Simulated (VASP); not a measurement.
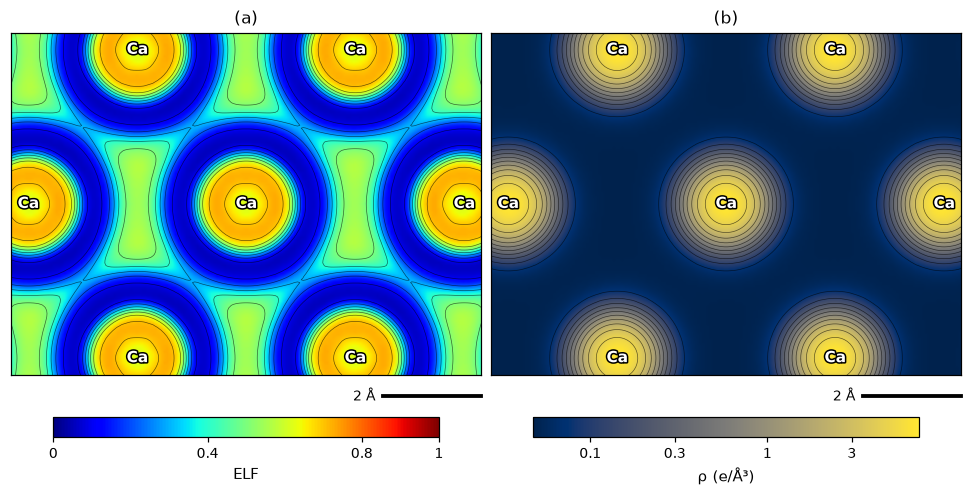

The picture shows: Ca. (a) electron localisation function; (b) valence charge density (pseudo) on the (011) plane of the conventional cell.

Space group Im-3m; computed pressure about −2 GPa in this cell.

Level of theory: VASP 6.6.1, VASP Kohn-Sham DFT of a periodic cell, LDA, VASP PAW LDA potentials, recommended.

Interpret the plot.

Answer. The plane passes through Ca nuclei. Ca–Ca (3.85 Å): ρ at the midpoint is about 0.05 e/Å³; the ELF is about 0.30 at the midpoint (no localised pair shows between them). Between the atoms the lowest density in this plane is 0.05 e/Å³. The features right at Ca lie inside the PAW spheres, where the map follows smoothed inner orbitals and isn't to be read closely.

Timing: the LDA single point behind this took 5.9 s of wall time on one MPI rank of AMD EPYC 9R45 (Zen 5). Launch command: `mpirun -np 1 vasp_std > vasp.out`. The host was shared, so the time is rough.
